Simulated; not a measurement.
Single-point calculation of Si16CO

System: Si16CO (slab, 18 atoms in the cell).
Method: DFT PBE+D3(BJ), scalar-relativistic, plane waves, PAW, PAW set soft_1, no spin polarisation.

The structure derives from a Materials Project entry. Figures and captions count atoms from 1; the log counts them from 0 in places.

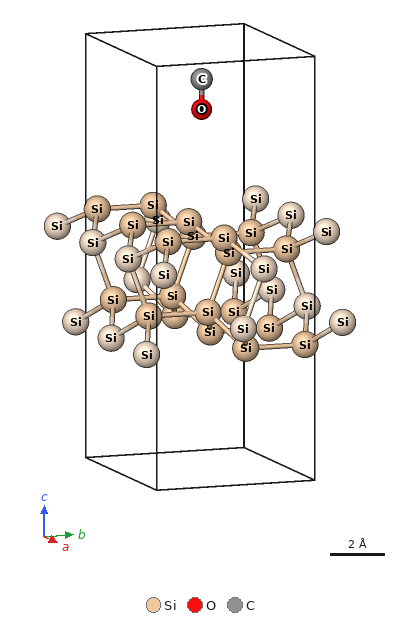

*The structure as given in the input (ball-and-stick view of the cell of the calculation, with the vacuum cut short, seen slightly off an axis; neighbours outside the cell are drawn fainter). An atom can appear more than once, as a periodic image.*

Near neighbours in the periodic cell (some may lie outside the picture): Si has 3 Si at 2.23 to 2.36 Å; Si has 4 Si at 2.29 to 2.36 Å; O has 1 C at 1.15 Å; C has 1 O at 1.15 Å.

## The input
```yaml
crystal:
  lattice:
    - [7.6310340394, 0.0, 0.0]
    - [0.0, 6.3129357895, 0.0]
    - [0.0, 0.0, 23.0818711397]
  atoms:
    - { symbol: Si, position: [0.0, 0.9369021388, 0.1732961759] }
    - { symbol: Si, position: [0.5, 0.9369021388, 0.1732961759] }
    - { symbol: Si, position: [0.0, 0.5630978612, 0.1732961759] }
    - { symbol: Si, position: [0.5, 0.5630978612, 0.1732961759] }
    - { symbol: Si, position: [0.25, 0.4369021388, 0.2210152226] }
    - { symbol: Si, position: [0.75, 0.4369021388, 0.2210152226] }
    - { symbol: Si, position: [0.25, 0.0630978612, 0.2210152226] }
    - { symbol: Si, position: [0.75, 0.0630978612, 0.2210152226] }
    - { symbol: Si, position: [0.25, 0.9332664454, 0.3170352467] }
    - { symbol: Si, position: [0.75, 0.9332664454, 0.3170352467] }
    - { symbol: Si, position: [0.25, 0.5667335546, 0.3170352467] }
    - { symbol: Si, position: [0.75, 0.5667335546, 0.3170352467] }
    - { symbol: Si, position: [0.0, 0.4266292815, 0.3566379472] }
    - { symbol: Si, position: [0.5, 0.4266292815, 0.3566379472] }
    - { symbol: Si, position: [0.0, 0.0733707185, 0.3566379472] }
    - { symbol: Si, position: [0.5, 0.0733707185, 0.3566379472] }
    - { symbol: O, position: [0.125, 0.6766292815, 0.5169369098] }
    - { symbol: C, position: [0.125, 0.6766292815, 0.5667595604] }
basis:
  ecutwfc: 420
kpoints:
  mp_grid: { grid: [4, 4, 1] }
hamiltonian:
  xc: pbe
  pseudopotentials: { kind: paw, paw: { folder: soft_1 } }
  dispersion: d3bj
scf:
  occupations: { method: gaussian, width: 0.05 }
output:
  forces: true
  eigenvalues: true
  write_density: true
  write_potential: true
  elf: true
  volumetric_format: npy
efield:
  axis: 3
  dipole_correction: true
  ramp_width: 0.04
```

Hardware: 1 thread of Arm Neoverse V2, 24 GiB of memory available, shared host.

Run as:
```bash
dft run input.yaml --threads 1 --pin off --max-ram 3072MiB --backend cpu --events-out ev --progress --plain --runs-dir out
```

## What the program printed
```
Engine: dft, aarch64-unknown-linux-gnu
Pseudopotentials: kind: paw
Pseudopotential: Si, paw, valence charge 4, recommended cutoff 420 eV (normal), [file]
Pseudopotential: O, paw, valence charge 6, recommended cutoff 420 eV (normal), [file]
Pseudopotential: C, paw, valence charge 4, recommended cutoff 420 eV (normal), [file]
Functional definition: PBE
  parameter kappa = 0.804
  parameter beta = 0.06672455060314922
  exchange = pbe_x(kappa = kappa, mu = beta*pi^2/3)
  correlation = pbe_c(beta = beta)
Crystal: 18 atoms, lattice volume = 1111.951 Å³
Basis set: ecut = 420 eV, 21793 PW (Γ), exchange–correlation on 108×90×320 points (8 copies of the dense FFT grid, shifted against one another)
Bands: 55, of which v1, the nominal top of the filled ones, is band 37 counted from 1 (36 counted from 0)
Symmetry: 1 space group operations
Space group: P1 (ITA 1), of the structure as read, at distance tolerance 1.0e-4 Å
k-points: 10 of 16 (time reversal used)
Non-local potential: Si, projectors of the file, l = 0: 2, l = 1: 2, l = 2: 1
Non-local potential: O, projectors of the file, l = 0: 2, l = 1: 2, l = 2: 1
Non-local potential: C, projectors of the file, l = 0: 2, l = 1: 2, l = 2: 1
PAW form: soft (Blöchl's): semilocal exchange-correlation on the pseudo side does not see the compensation charge
PAW one-centre angular grid: Si, 110 points (default); XC on 64 Gauss nodes
PAW one-centre angular grid: O, 110 points (default); XC on 64 Gauss nodes
PAW one-centre angular grid: C, 110 points (default); XC on 64 Gauss nodes
Initial wavefunctions: pseudopotential atomic-orbital guess
Functional: x = pbe(κ = 0.804, μ = 0.2195149727645171), c = pbe(β = 0.06672455060314922)
SCF iter   1: F=—  HF=-10989.007837 eV  |F-HF|=—  |Δ(HF+E_count)|=         —  Δρ=3.03e-2  dr2=1.23e1  ethr=3.10e-3  p=-0.000 e·Å  D=-1.65e-7 V/Å  ΔV_dip=0.00 eV  dr2_dipole=5.05e-4  V_vac-E_F(+/−)=6.14/6.14 eV  ⟨swp⟩=9.3  Hψ=3427  notcnv=0  defer=25
efield: sawtooth ramp at fractional position 0.8500 (placed from the atoms, in the widest stretch of the axis that holds none; the zero of the levels goes with the place), width 0.0400; the density the first Hamiltonian is built on has a dipole p = -0.000 e·Å; the dipole correction subtracts the counter field D = -1.65e-7 V/Å, which shifts the + side's vacuum level by +0.00 eV against the − side's; the planar-averaged density in the ramp window peaks in size at 2.7e-7 e/Å³
preconditioner: auto → LDOS  [metal: Δε(μ)=0.078 eV  Ē_g=7.770 eV  σ=0.050 eV  W_gap=0.50  n_scr=102 (ndim 8)  ℏωp=9.4 eV  f_vac=0.562  D(μ)=4.25/eV (n_scr^D=8)  β→1.0]
SCF iter   2: F=—  HF=-10988.563564 eV  |F-HF|=—  |Δ(HF+E_count)|=   4.44e-1  Δρ=3.46e-2  dr2=1.38e1  ethr=3.10e-3  p=0.229 e·Å  D=3.73e-2 V/Å  ΔV_dip=-0.86 eV  dr2_dipole=3.37e-1  V_vac-E_F(+/−)=3.72/4.58 eV  ⟨swp⟩=4.1  Hψ=1566  notcnv=0  defer=116
SCF iter   3: F=—  HF=-10988.047603 eV  |F-HF|=—  |Δ(HF+E_count)|=   5.16e-1  Δρ=2.85e-2  dr2=9.19e0  ethr=3.10e-3  p=-0.234 e·Å  D=-3.81e-2 V/Å  ΔV_dip=0.88 eV  dr2_dipole=4.86e-2  V_vac-E_F(+/−)=6.01/5.13 eV  ⟨swp⟩=3.8  Hψ=1512  notcnv=0  defer=119
SCF iter   4: F=—  HF=-10986.199539 eV  |F-HF|=—  |Δ(HF+E_count)|=    1.85e0  Δρ=1.15e-2  dr2=1.68e0  ethr=3.10e-3  p=-0.109 e·Å  D=-1.77e-2 V/Å  ΔV_dip=0.41 eV  dr2_dipole=2.33e-2  V_vac-E_F(+/−)=5.38/4.97 eV  ⟨swp⟩=2.0  Hψ=865  notcnv=0  defer=119
SCF iter   5: F=—  HF=-10985.835755 eV  |F-HF|=—  |Δ(HF+E_count)|=   3.64e-1  Δρ=2.37e-3  dr2=7.49e-2  ethr=2.27e-3  p=-0.011 e·Å  D=-1.80e-3 V/Å  ΔV_dip=0.04 eV  dr2_dipole=3.62e-4  V_vac-E_F(+/−)=4.87/4.83 eV  ⟨swp⟩=2.1  Hψ=827  notcnv=0  defer=119
SCF iter   6: F=—  HF=-10985.823549 eV  |F-HF|=—  |Δ(HF+E_count)|=   1.22e-2  Δρ=2.50e-4  dr2=1.25e-3  ethr=1.01e-4  p=0.008 e·Å  D=1.32e-3 V/Å  ΔV_dip=-0.03 eV  dr2_dipole=1.09e-6  V_vac-E_F(+/−)=4.73/4.76 eV  ⟨swp⟩=2.4  Hψ=956  notcnv=0  defer=117
SCF iter   7: F=—  HF=-10985.823831 eV  |F-HF|=—  |Δ(HF+E_count)|=   2.82e-4  Δρ=9.68e-5  dr2=2.54e-4  ethr=1.69e-6  p=0.006 e·Å  D=1.03e-3 V/Å  ΔV_dip=-0.02 eV  dr2_dipole=1.57e-6  V_vac-E_F(+/−)=4.72/4.74 eV  ⟨swp⟩=2.0  Hψ=756  notcnv=0  defer=117
SCF iter   8: F=—  HF=-10985.823853 eV  |F-HF|=—  |Δ(HF+E_count)|=   2.16e-5  Δρ=3.96e-5  dr2=3.29e-5  ethr=3.44e-7  p=0.005 e·Å  D=7.92e-4 V/Å  ΔV_dip=-0.02 eV  dr2_dipole=1.61e-7  V_vac-E_F(+/−)=4.72/4.73 eV  ⟨swp⟩=2.0  Hψ=711  notcnv=0  defer=117
SCF iter   9: F=—  HF=-10985.823864 eV  |F-HF|=—  |Δ(HF+E_count)|=   1.09e-5  Δρ=1.34e-5  dr2=4.25e-6  ethr=4.44e-8  p=0.004 e·Å  D=6.75e-4 V/Å  ΔV_dip=-0.02 eV  dr2_dipole=9.78e-9  V_vac-E_F(+/−)=4.71/4.73 eV  ⟨swp⟩=2.0  Hψ=772  notcnv=0  defer=117
SCF iter  10: F=—  HF=-10985.823865 eV  |F-HF|=—  |Δ(HF+E_count)|=   9.21e-7  Δρ=4.24e-6  dr2=3.70e-7  ethr=5.74e-9  p=0.004 e·Å  D=6.24e-4 V/Å  ΔV_dip=-0.01 eV  dr2_dipole=1.82e-8  V_vac-E_F(+/−)=4.71/4.73 eV  ⟨swp⟩=2.2  Hψ=759  notcnv=0  defer=117
SCF iter  11: F=-10985.823865 eV  HF=-10985.823865 eV  |F-HF|=1.89e-8  |Δ(HF+E_count)|=   2.84e-7  Δρ=1.09e-6  dr2=2.49e-8  ethr=1.35e-10  p=0.004 e·Å  D=6.19e-4 V/Å  ΔV_dip=-0.01 eV  dr2_dipole=1.34e-10  V_vac-E_F(+/−)=4.71/4.73 eV  ⟨swp⟩=27.5  Hψ=6450  notcnv=0
SCF 1 converged in 11 iterations: F = -10985.823865 eV  dr2 = 2.49e-8
  greatest PAW one-centre occupation: 0.892 electrons in one spin orbital (limit 2), on the O atom at site 16 (counted from 0), in its partial waves of l = 0
```

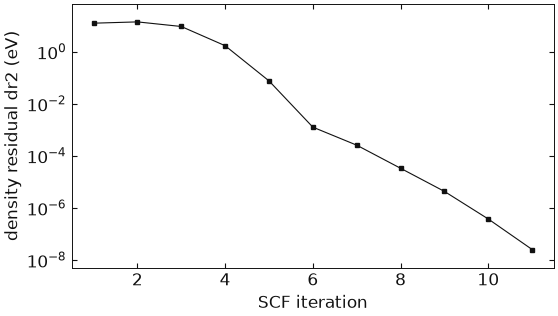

*Convergence of the self-consistent field: density residual dr2 against the SCF iteration.*

The residual falls almost steadily, with no more than small rises.

```
WARN: The output density's exchange-correlation potential varies sharply where the density is thin. Do not read a vacuum level from v_tot or v_xc, or from such a field of the output density. On a cell that repeats whose density bears no net charge and no dipole along the vacuum's axis use v_es (v_loc + v_h of the components); under efield.dipole_correction with no amplitude use v_es + v_field, which holds any external_charges[].barrier, or the levels of the report's work_function block, which leave it out; under a non-zero efield.amplitude the vacuum is tilted and has no level; on a cell that repeats and bears such a dipole with no correction it is tilted too, and efield.dipole_correction with no amplitude gives each side of its ramp a level where efield: is served; in a cell that repeats whose density bears a net charge (total_charge, or a fill off its count) it is curved and has none; of a slab under crystal.periodic whose density bears no net charge use v_es, which has a level on each side, short of where the two are joined; of another it falls or rises all the way out and has none; of a slab beside external_charges read slab_vacuum_level instead, which it has where they leave it neutral. The grid or the basis barely resolves most such structure, and the values can differ between equally converged runs; as a rule a tighter scf.convergence.dr2_threshold does not remove it. Where the density itself ripples (under the LDA too) a higher basis.ecutwfc lessens it. The files hold the spikes' plane waves up to the density's cutoff. Files: v_tot_of_output_density and the like, and their columns of v_z.tsv (output.write_potential); v_xc_of_output_density and the like, and their columns of v_comp_z.tsv (output.write_potential_components). Measured: with its Gaussian average of σ = 0.25 Å subtracted twice, the exchange-correlation potential is over 0.1 eV at 2884 of the grid points where the equally averaged density (valence and model cores) is under 1e-3 e/Å³, and 1.37 eV at the most among them, at an averaged density of 1.7e-4 e/Å³. The input density's (outcome.potential() and, of a run that writes arrays, v_tot and v_xc) is over 0.1 eV, so measured, at 2879 points of its own thin density, 1.37 eV at the most. See output.write_potential in the manual, Limitations
SCF converged after 11 iterations
Free energy (F): -10985.823865 eV
Harris-Foulkes:  -10985.823865 eV  (|F-HF|=1.89e-8)
Internal energy: -10985.819356 eV  (E = F + TS)
E sigma→0 (E₀):  -10985.821610 eV
Entropy (-TS):   -0.004509 eV (-0.251 meV/atom)
Fermi energy:    -1.353761 eV
Dipole field:    D = 0.000626 V/Å  (p = 0.003844 e·Å, saw-weighted, corrected)
Work function:   Φ+ = 4.7138 eV   Φ− = 4.7282 eV
Levels:          The Fermi level and band energies are counted from a zero that moves with the ramp; work functions are not
--- Per-component energies (eV) ---
  E_band       = -514.284366
  E_kinetic    = 881.218733
  E_local      = -16709.879130  (includes V_loc(G=0)·N_el)
  E_nonlocal   = 444.609406
  E_hartree    = 7919.070397
  E_xc         = -1008.550017
  E_vxc        = -894.436533  (∫ρ·V_xc dr)
  E_paw        = -8445.340612  (= ΣΔE_a)
  E_vpaw       = -74.008828  (= ΣTr[D̂ρ^β])
  E_aug_tail   = 0.001394  (compensation charges beyond the density's cutoff)
  E_efield     = 0.000001  (sawtooth field / dipole correction)
  E_vefield    = 0.071129  (∫n·V_field dr)
  E_ewald      = 5937.290887
  E_disp       = -4.240415  (pairwise vdW)
  E_smearing   = -0.004509  (= −TS)
  E_closure    = 0.000000  (closes the sum)
  Σ components = -10985.823865   (vs F -10985.823865, Δ=0.00e0)
--- Forces (eV/Å), atoms counted from 1 ---
  atom   1  Si     0.00008530    -0.78135276     0.62244046
  atom   2  Si    -0.00027118    -0.78322996     0.62461029
  atom   3  Si    -0.00016042     0.78160012     0.62207966
  atom   4  Si     0.00062118     0.78272876     0.62184268
  atom   5  Si    -0.00138989     0.01511132    -0.58765112
  atom   6  Si     0.00100403     0.01500031    -0.58920291
  atom   7  Si    -0.00020716    -0.01575849    -0.58938911
  atom   8  Si     0.00019666    -0.01536089    -0.59019222
  atom   9  Si    -0.00116597    -0.00242179    -0.00144826
  atom  10  Si     0.00088636    -0.00143216    -0.00264129
  atom  11  Si    -0.00128634     0.00389342     0.00137602
  atom  12  Si     0.00046941     0.00267864    -0.00159309
  atom  13  Si     0.00200602    -0.07438746    -0.02766938
  atom  14  Si    -0.00288509    -0.06888488    -0.02092900
  atom  15  Si     0.00166205     0.07069543    -0.01813030
  atom  16  Si    -0.00174875     0.06927708    -0.02272220
  atom  17  O      0.00318124     0.00321002     1.51762959
  atom  18  C     -0.00099596    -0.00136618    -1.55846724
  max |Σ_I F_I| component: 5.74e-5 eV/Å
--- Band table (eV; the first three rows and the last of 10) ---
  k-point 0: bands = ["-25.8318", "-13.0179", "-11.7033", "-11.3253", "-10.9502", "-10.6512", "-10.4007", "-9.7427", "-9.3441", "-9.2581", "-8.9246", "-8.6092", "-8.4645", "-8.4630", "-8.1857", "-7.7274", "-7.0741", "-6.7332", "-5.8750", "-5.7717", "-5.6394", "-5.3513", "-5.1662", "-4.7817", "-4.7081", "-4.0207", "-3.9993", "-3.8220", "-3.0271", "-2.9932", "-2.7007", "-2.6022", "-2.3927", "-2.2598", "-1.9589", "-1.4600", "-1.4213", "-1.2923", "-1.0733", "-0.1585", "0.1143", "0.3449", "0.7497", "0.8459", "1.0035", "1.0400", "1.2066", "1.6961", "1.7040", "1.7116", "1.7379", "1.8541", "2.1031", "2.1419", "2.5119"]
  k-point 1: bands = ["-25.8318", "-12.8155", "-11.5088", "-11.3194", "-11.1401", "-10.9496", "-10.2859", "-10.0469", "-9.8351", "-9.6560", "-8.6937", "-8.4648", "-8.4644", "-8.0988", "-7.7981", "-7.5955", "-7.2826", "-7.2771", "-5.8733", "-5.8287", "-5.0609", "-5.0112", "-4.7136", "-4.5844", "-4.0937", "-3.8546", "-3.4995", "-3.4135", "-3.3795", "-3.3191", "-2.8679", "-2.7487", "-2.4460", "-2.4310", "-2.1003", "-1.8053", "-1.5262", "-1.4037", "-1.0309", "-0.4096", "0.0067", "0.2118", "0.3478", "0.6550", "0.9636", "0.9883", "1.0097", "1.0689", "1.5543", "1.7072", "1.8290", "1.9301", "2.1217", "2.2043", "2.4741"]
  k-point 2: bands = ["-25.8318", "-12.2585", "-12.1848", "-10.9852", "-10.9511", "-10.8789", "-10.6842", "-10.5134", "-10.1318", "-9.5764", "-8.4665", "-8.4648", "-8.3495", "-8.2141", "-8.0721", "-8.0108", "-6.9346", "-6.8253", "-5.8673", "-5.3961", "-5.3656", "-4.0986", "-4.0692", "-4.0307", "-3.7390", "-3.6997", "-3.6826", "-3.6502", "-3.4236", "-3.3826", "-3.3443", "-2.5469", "-2.4358", "-2.3908", "-2.3367", "-2.3237", "-1.8790", "-1.1219", "-0.9100", "-0.6171", "-0.3740", "0.3191", "0.5012", "0.5240", "0.6587", "0.7609", "0.8720", "0.9471", "0.9964", "1.0105", "1.1122", "1.7171", "1.7230", "1.8027", "1.8647"]
  k-point 9: bands = ["-25.8318", "-11.7196", "-11.7191", "-11.6650", "-11.6643", "-10.9500", "-10.4914", "-10.4909", "-10.3536", "-10.3527", "-8.4664", "-8.4646", "-7.4770", "-7.4768", "-7.3435", "-7.3426", "-6.1152", "-6.1149", "-6.0400", "-6.0397", "-5.8669", "-4.8145", "-4.8135", "-4.6200", "-4.6178", "-4.0079", "-4.0074", "-3.8776", "-3.8774", "-3.3628", "-3.3622", "-3.2595", "-3.2583", "-2.0150", "-2.0123", "-1.8149", "-1.8124", "-1.0724", "-1.0722", "-0.8296", "-0.8171", "0.9469", "0.9862", "1.0450", "1.0479", "1.1272", "1.1312", "2.0035", "2.0039", "2.0309", "2.0448", "2.7039", "2.7169", "2.9387", "2.9418"]
```

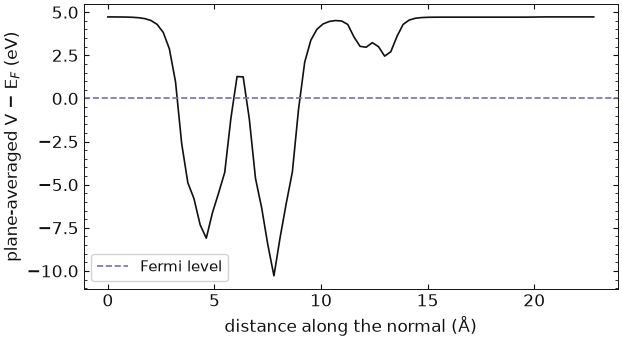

*Plane average of the electrostatic potential energy of an electron across the cell, from the Fermi level.*

The vacuum level lies 4.71 eV above the Fermi level.

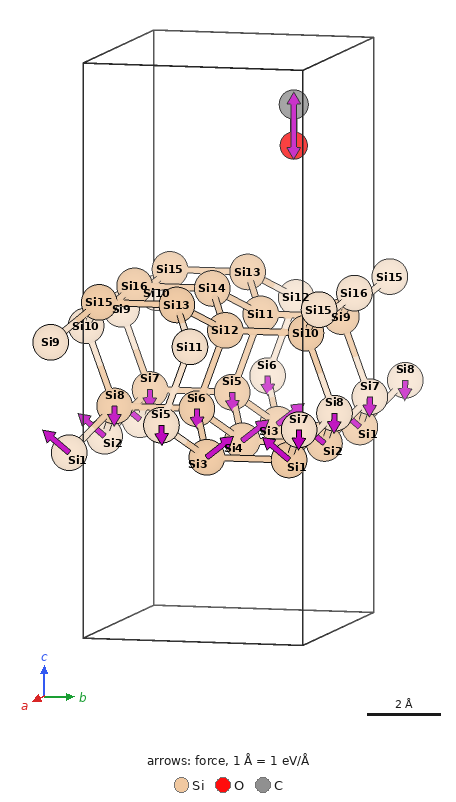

*Forces on the atoms as pink arrows (ball-and-stick view of the cell of the calculation, with the vacuum cut short, seen slightly off an axis; neighbours outside the cell are drawn fainter; atoms are numbered from 1 in the order of the input); the smallest are left out.*

The largest act on C18 (1.56 eV/Å); O17 (1.52 eV/Å); Si1, Si2, Si3, Si4 (1.00 eV/Å); Si5, Si6, Si7, Si8 (0.59 eV/Å). The geometry is not a stationary point of this energy.

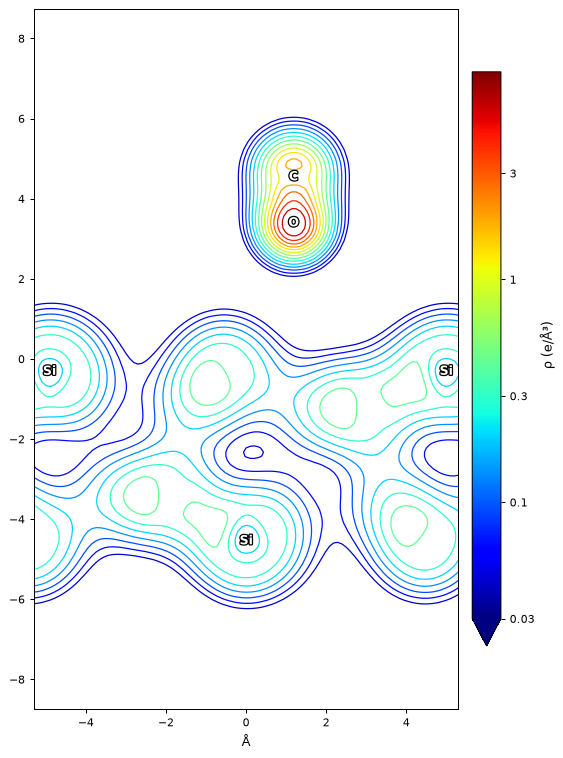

*Valence electron density on the (11̄0) plane of the calculation cell, a cut from vacuum to vacuum.*

The section cuts through Si, O and C sites. C–O (1.15 Å): ρ is about 4 e/Å³ halfway. The density dies away to nearly zero in the vacuum. Core electrons are frozen (PAW), so the fields are smoothed inside the atomic spheres.

## Results in brief

- outcome: converged
- electrons treated: 74
- free energy: −10985.8239 eV
- work function, top face: 4.71 eV
- work function, bottom face: 4.73 eV
- Fermi energy: −1.354 eV
- gap on the k-point mesh: none (metallic)
- work function (upper face): 4.71 eV
- largest force (length of the vector): 1.558 eV/Å
- wall time: 82 s
- peak memory: 1.1 GiB

## Remarks

The program warns: the exchange-correlation potential is rough where the density is thin.
